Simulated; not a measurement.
# Lattice dynamics of ZrRh (Pm-3m), part 2 of 2

Aim: the vibrations of ZrRh (Pm-3m), their spectra, and whether the structure is stable.

DFT PBEsol, scalar-relativistic, plane waves, PAW; PAW set soft_1.

So far. Step 3 (Tight relaxation): The forces vanish by symmetry and the pressure is 0.000 GPa, within the tolerances set. The cell now holds 17.23 Å³/atom. Step 4 (Modes at Γ): Before it was imposed, the acoustic sum rule was missed by 4.5e-5 eV/Å². Small misses are needed for a sound result but don't prove that mesh and cutoff are converged. The lowest optical mode is real, 163 cm⁻¹. The relaxed cell has a = 3.254 Å (conventional setting).

## Step 5: Response at finite wavevector

Stability and thermal properties need the whole zone. Linear response on a 4×4×4 q mesh gives force constants as far as a supercell of that size would.

Input file input.yaml:

```yaml
crystal:
  lattice:
    - [3.2539339008, 0.0, 0.0]
    - [0.0, 3.2539339008, 0.0]
    - [0.0, 0.0, 3.2539339008]
  atoms:
    - { symbol: Zr, position: [0.5, 0.5, 0.5] }
    - { symbol: Rh, position: [0.0, 0.0, 0.0] }
kpoints:
  mp_grid: { grid: [16, 16, 16] }
hamiltonian:
  xc: pbesol
  pseudopotentials: { kind: paw, paw: { folder: soft_1 }, xc_functional: pbe }
scf:
  occupations: { method: methfessel_paxton, width: 0.2 }
output:
  eigenvalues: true
phonons:
  method: dfpt
  qmesh: [4, 4, 4]
  temperatures: { t_max: 1000, t_step: 50 }
  qpath:
    path:
      - [[0.0, 0.0, 0.0], [0.0, 0.5, 0.0], [0.5, 0.5, 0.0], [0.0, 0.0, 0.0], [0.5, 0.5, 0.5], [0.0, 0.5, 0.0]]
      - [[0.5, 0.5, 0.5], [0.5, 0.5, 0.0]]
    npoints: 10
```

On the command line:

```
dft run input.yaml --threads 4 --pin off --max-ram 10240MiB --backend cpu --events-out ev --progress --plain --runs-dir out
```

Numbers of over 12 decimals in the logs are rounded to 6 here.

Log:

```text
[...]
Crystal: 2 atoms, lattice volume = 34.453 Å³
Basis set: ecut = 420 eV, 691 PW (Γ), exchange–correlation on 48×48×48 points (8 copies of the dense FFT grid, shifted against one another)
Bands: 19, of which v1, the nominal top of the filled ones, is band 15 counted from 1 (14 counted from 0)
Symmetry: 48 space group operations
k-points: 165 of 4096
[...]
SCF iter   1: F=—  HF=-10474.904607 eV  |F-HF|=—  |Δ(HF+E_count)|=         —  Δρ=3.15e-1  dr2=5.79e1  ethr=3.10e-3  ⟨swp⟩=4.1  Hψ=12153  notcnv=0
[...]
SCF iter  10: F=-10468.945068 eV  HF=-10468.945068 eV  |F-HF|=7.28e-12  |Δ(HF+E_count)|=  1.02e-10  S|Δr|=    0.00e0  Δρ=1.31e-7  dr2=8.31e-12  ethr=1.00e-12  ⟨swp⟩=4.0  Hψ=15438  notcnv=0
SCF 1 converged in 10 iterations: F = -10468.945068 eV  dr2 = 8.31e-12
[...]
phonons: the bands overlap, so this run is a metal and interpolates without the dipole-dipole term. If the crystal is really an insulator or semiconductor, its LO-TO splitting is missing
NSCF: frozen V_eff on 165 k-points
[...]
DFPT response loops at q = (0, 0, 0) (fractional): preconditioner auto → Kerker (q_TF=auto, 2.651 Å⁻¹) (partly filled bands, converged f_vac=0.000); β = 1.00, the filter's whole step (`scf.mixing.beta` (0.50) is not read by the response loops under this deck's `scf.mixing.preconditioner`; to damp them name `kerker` or `kerker_dos`, under which they read `scf.mixing.beta`, and type it under 1.00, their step now; both keys bind the ground state too); Broyden in place of MSR1
[...]
SCF converged after 10 iterations
[...]
Free energy (F): -10468.945068 eV
[...]
Internal energy: -10468.942110 eV  (E = F + TS)
E sigma→0 (E₀):  -10468.944329 eV
Entropy (-TS):   -0.002958 eV (-1.479 meV/atom)
Fermi energy:    18.724992 eV
[...]
--- Band table (eV; the first three rows and the last of 165) ---
  k-point 0: bands = [... 11 lower, 16.3054, 16.3054, 16.3054, 19.8272, 19.8272, 23.0510, 23.0510, 23.0510]
  k-point 1: bands = [... 11 lower, 16.2982, 16.2982, 16.3235, 19.7503, 19.8574, 22.7816, 22.7816, 23.0090]
  k-point 2: bands = [... 11 lower, 16.2791, 16.2791, 16.3761, 19.5289, 19.9375, 22.1765, 22.1765, 22.8891]
  k-point 164: bands = [... 11 lower, 16.4438, 16.4438, 16.4438, 17.7456, 17.7456, 23.6558, 23.6558, 24.3634]
--- Phonons (Γ-DFPT): 2 representative perturbations + reference (Σ response iterations 6) ---
  ASR residual: 5.625e-5 → 0.000e0 eV/Å²; symmetrization residual: 2.390e-5 eV/Å²
  ASR residual per site (eV/Å²): 5.62e-5 3.88e-5
  Γ frequencies (cm⁻¹): 0.00 0.00 0.00 163.46 163.46 163.46
--- Phonons (arbitrary-q DFPT): 10 irreducible q on the 4×4×4 mesh ---
  q = [0.0000, 0.0000, 0.0000] (star 1, of the zone-centre solve; hermiticity 1.01e-5, symmetrization 2.02e-12): -0.00 -0.00 0.00 163.46 163.46 163.46
  q = [0.0000, 0.0000, 0.2500] (star 6, 4 solved perturbations in 4032 linear systems a pass and spin channel, the states on 1296 of 4096 k-point pairs; hermiticity 4.32e-6, symmetrization 9.85e-14): 52.76 52.76 96.85 149.34 149.34 165.39
[...]
q = [0.0000, 0.2500, -0.5000] (star 12, 6 solved perturbations on 1296 of 4096 k-point pairs; hermiticity 3.87e-6, symmetrization 1.64e-14): 44.27 68.92 83.31 115.51 162.32 213.66
[...]
sum rule: each row above includes the acoustic sum rule's correction from the zone centre's row sums; it moved no ω² by more than (0.41 cm⁻¹)²
  mesh force constants: q→R imaginary residual 1.97e-18; ASR residual 5.625e-5 → 0.000e0 eV/Å²; symmetrization residual 3.553e-15 eV/Å²
  interpolated dispersion: 62 rows × 6 modes
  density of states and harmonic sums: on the 20×20×20 q-mesh, interpolated from the force constants of a 4×4×4 supercell (no non-analytic term)
  largest difference from the sums on the solved wave vectors: F 2.43e-2 eV, S 3.10e-5 and C_V 7.41e-6 eV/K
  zero-point energy: 0.041226 eV/cell   skipped modes (ω ≤ 0): 28, of them read as no rigid motion or as one in doubt: 25 (9.350e-2 modes/cell left out, lowest -49.84 cm⁻¹)   left out of the sums: 1.56e-2 of the cell's modes: C_V's classical limit lies that fraction below 3 k_B per atom; for a crystal, a wire or a layer, F and S can be off by more, and a phonons.interpolated_qmesh denser along its periods is the remedy for the sampling
```

Run time: 10 min. Hardware: 4 threads of Arm Neoverse V1, shared host; peak memory 3.6 GiB; 39 min of CPU time.

Numbers from this step:

```
sum-rule residual before enforcement                    : 5.62e-5 eV/Å²
lowest frequency on the path                            : -49.84 cm⁻¹
highest frequency on the path or at a solved wavevector : 223.1 cm⁻¹
lowest mode on the q mesh (acoustic modes at Γ apart)   : -49.84 cm⁻¹
```

Frequencies (cm⁻¹) solved at each irreducible wavevector; negative means imaginary. Frequencies by wavevector, by row:

```
q in reciprocal lattice units  star  mode 1  mode 2  mode 3  mode 4  mode 5  mode 6
                        0 0 0     1       0       0       0   163.5   163.5   163.5
                     0 0 0.25     6    52.8    52.8    96.8   149.3   149.3   165.4
                     0 0 -0.5     3    86.2    86.2     103     103   115.1   223.1
                  0 0.25 0.25    12    41.4    66.8    67.8   134.3   156.4   174.3
                  0 0.25 -0.5    12    44.3    68.9    83.3   115.5   162.3   213.7
                  0 -0.5 -0.5     3    53.4    53.4      70     124   198.3   198.3
               0.25 0.25 0.25     8   -49.8    35.5    35.5   159.7   162.5   162.5
               0.25 0.25 -0.5    12    28.2    65.8    74.3   141.2   160.1   203.7
               0.25 -0.5 -0.5     6    51.5    78.6    78.6   152.7   195.4   195.4
               -0.5 -0.5 -0.5     1    74.6    74.6    74.6   192.4   192.4   192.4
```

Interpolated from a 4×4×4 q mesh. The phonon branches at the labelled points (cm⁻¹):

| point | branch 1 | branch 2 | branch 3 | branch 4 | branch 5 | branch 6 |
| --- | --- | --- | --- | --- | --- | --- |
| Γ | 0 | 0 | 0 | 164 | 164 | 164 |
| X | 86 | 86 | 103 | 103 | 115 | 223 |
| M | 53 | 53 | 70 | 124 | 198 | 198 |
| Γ | 0 | 0 | 0 | 164 | 164 | 164 |
| R | 75 | 75 | 75 | 192 | 192 | 192 |
| X | 86 | 86 | 103 | 103 | 115 | 223 |
| jump to R | 75 | 75 | 75 | 192 | 192 | 192 |
| M | 53 | 53 | 70 | 124 | 198 | 198 |

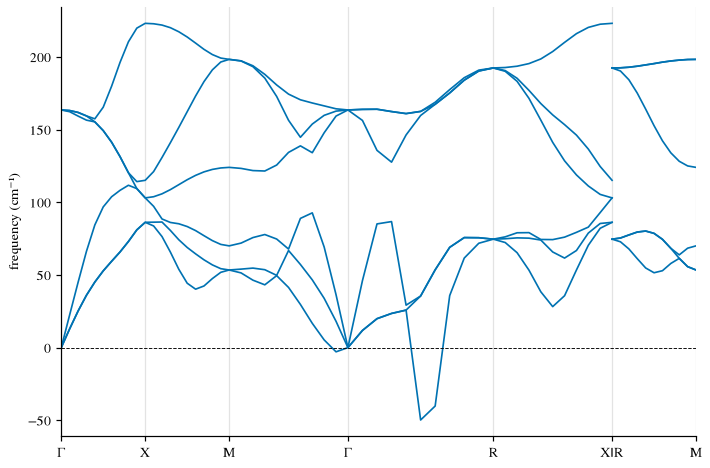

Phonon branches along the path.

Tetrahedra on a 20×20×20 mesh, mean over bins of 5 cm-1. Interpolated from a 4×4×4 q mesh. The phonon density of states by wavenumber; read off at these points:

```csv
wavenumber (cm⁻¹),phonon density of states (1/cm⁻¹/cell)
-52,0
-38,0.00174
-22,0.00173
-2,0.00194
12,0.00411
28,0.0139
42,0.0452
62,0.0593
72,0.0747
78,0.0627
92,0.0113
108,0.00299
128,0.0287
138,0.0406
142,0.0297
158,0.0312
168,0.0352
172,0.0293
192,0.0428
208,0.0153
222,0.00198
```

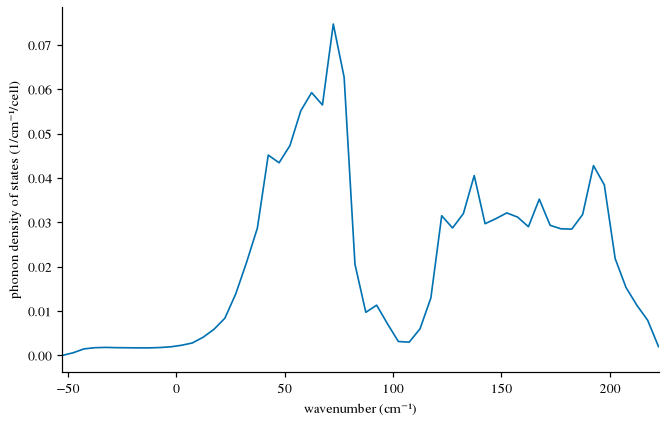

Phonon density of states, plotted against wavenumber.

The partial phonon density of states has structure finer than the step of the table below, so its rows give means over 20 cm⁻¹, whole bins alone (the curve runs from -57 to 239 cm⁻¹). Peaks (cm⁻¹: height): Rh 73.1: 0.0668, 158.6: 0.0108; Zr 62.0: 0.0114, 136.3: 0.0293, 147.5: 0.0310, 158.6: 0.0323, 169.8: 0.0282, 179.1: 0.0303, 194.0: 0.0425.

Phonopy on the run's constants, 17x17x17 mesh, Gaussian sigma 2.1 cm-1. Interpolated from a 4×4×4 q mesh. Partial phonon density of states against wavenumber; means over each step; values in 1/cm⁻¹/cell:

```
wavenumber (cm⁻¹)       Rh       Zr
              -40  0.00163   3.1e-4
              -20  0.00155   2.7e-4
                0   5.1e-4   1.6e-4
               20  0.00643  0.00224
               40   0.0281  0.00658
               60   0.0447   0.0102
               80   0.0371  0.00429
              100  0.00523  0.00148
              120  0.00273   0.0174
              140  0.00825   0.0254
              160  0.00788   0.0230
              180  0.00356   0.0258
              200  0.00204   0.0273
              220   1.9e-4  0.00565
```

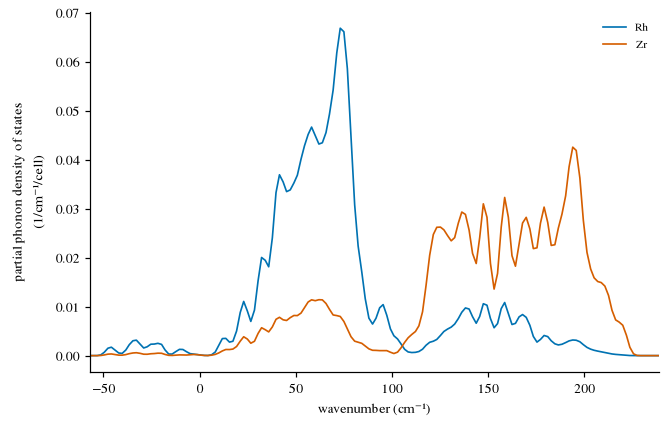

Partial phonon density of states, plotted against wavenumber.

Second derivatives of the energy by pair, one row for each kind of neighbour of each atom listed. Each entry sums the pair over the periodic images of the supercell that the q mesh stands for, and in a polar crystal it holds the long-range dipole part too. Force constants by pair, by row:

```
atom  neighbour  distance (Å)  third of the trace (eV/Å²)  along the pair's line (eV/Å²)
 Zr1     itself             0                       8.082                              –
 Zr1         Rh         2.818                     -0.4546                         -1.702
 Zr1         Zr         3.254                     -0.5976                         -2.221
 Zr1         Zr         4.602                      -0.025                        -0.1207
 Zr1         Rh         5.396                     -0.0461                        -0.2165
 Zr1         Zr         5.636                     -0.0432                        -0.0168
 Zr1         Zr         6.508                      0.2787                         0.7797
 Zr1         Rh         7.092                     -0.0066                        -0.0369
 Zr1         Zr         7.276                       0.003                          0.042
 Rh2     itself             0                       2.749                              –
 Rh2         Zr         2.818                     -0.4546                         -1.702
 Rh2         Rh         3.254                      0.2394                        -0.0041
 Rh2         Rh         4.602                      0.0507                         0.1356
 Rh2         Zr         5.396                     -0.0461                        -0.2165
 Rh2         Rh         5.636                     -0.0125                        -0.0241
 Rh2         Rh         6.508                      0.2094                         0.6604
 Rh2         Zr         7.092                     -0.0066                        -0.0369
 Rh2         Rh         7.276                      0.0027                        -0.0065
```

Symmetry leaves 10 wavevectors to solve. The lowest mode among them, the acoustic zeros apart, lies at q = (0.25, 0.25, 0.25) and is imaginary, 49.8i cm⁻¹, so the energy falls along it.

## Step 6: Isotope substitution

An isotope changes the mass and not the force constants, so no new electronic calculation is needed; the shifts show which modes move this element.

The same force constants with the mass of Zr changed from 91.222 to 95.908 u (phonopy, no LO-TO term). Both lists are sorted by frequency; levels can cross, so a row need not hold one and the same mode. Modes under 3 cm⁻¹ are left out. Isotope shifts, by row:

```csv
q,rank,natural mass (cm⁻¹),changed mass (cm⁻¹)
0 0 0,4,163.5,161.3
0 0 0,5,163.5,161.3
0 0 0,6,163.5,161.3
0 0 0.25,1,52.76,52.15
0 0 0.25,2,52.76,52.15
0 0 0.25,3,96.85,96.63
0 0 0.25,4,149.3,147.3
0 0 0.25,5,149.3,147.3
0 0 0.25,6,165.4,161.7
0 0 -0.5,1,86.25,86.25
0 0 -0.5,2,86.25,86.25
0 0 -0.5,3,103,100.5
0 0 -0.5,4,103,100.5
0 0 -0.5,5,115.1,115.1
0 0 -0.5,6,223.1,217.6
0 0.25 0.25,1,41.4,41.13
0 0.25 0.25,2,66.83,66.22
0 0.25 0.25,3,67.8,67.61
0 0.25 0.25,4,134.3,132.2
0 0.25 0.25,5,156.4,152.9
0 0.25 0.25,6,174.3,171.2
```

A mode of this element alone would shift by -2.47 %. The highest zone-centre frequency without the field goes from 163.5 to 161.3 cm⁻¹ (-1.3 %). The product of the frequency ratios over all optical modes at Γ is 0.961; the product rule, (m/m′)^(3k/2) (M′/M)^(3/2) with k = 1 such atoms and M the mass of the cell, gives 0.961.

## Step 7: Outcome

```
space group after relaxation (within 0.01 Å)            : Pm-3m
volume per atom                                         : 17.2 Å³
electronic character                                    : no gap on this mesh
highest optical mode at the zone centre (no LO-TO term) : 163 cm⁻¹
lowest optical zone-centre mode                         : 163 cm⁻¹
lowest mode on the q mesh (acoustic modes at Γ apart)   : -49.8 cm⁻¹
highest frequency on the path or at a solved wavevector : 223 cm⁻¹
imaginary modes on the 4×4×4 q mesh                     : yes
```

In words: Modes are clearly imaginary (beyond 10i cm⁻¹) at 1 of the 10 irreducible wavevectors, most at q = (0.25, 0.25, 0.25) (49.8i cm⁻¹), so this structure is not a minimum of the energy. The optical modes at Γ form one degenerate level at 163 cm⁻¹. With no gap, or one that is small against the smearing, the frequencies hang on the k mesh and the smearing, most of all near Kohn anomalies. The phonon runs are without spin polarisation, although the cell has an odd electron count. The PAW files were made for PBE and serve the other functionals too. These are harmonic frequencies at zero temperature: anharmonic shifts, linewidths and thermal expansion are left out.

[Logs are printed without paths, hosts, clocks, repeated set-up lines and the standing remarks that a program may print on its own settings, such as how far it seeks lower states.]

[Hosts, paths, dates, database ids (printed as entryN), source tags and the programs' standing remarks are cut or masked in the printed files.]
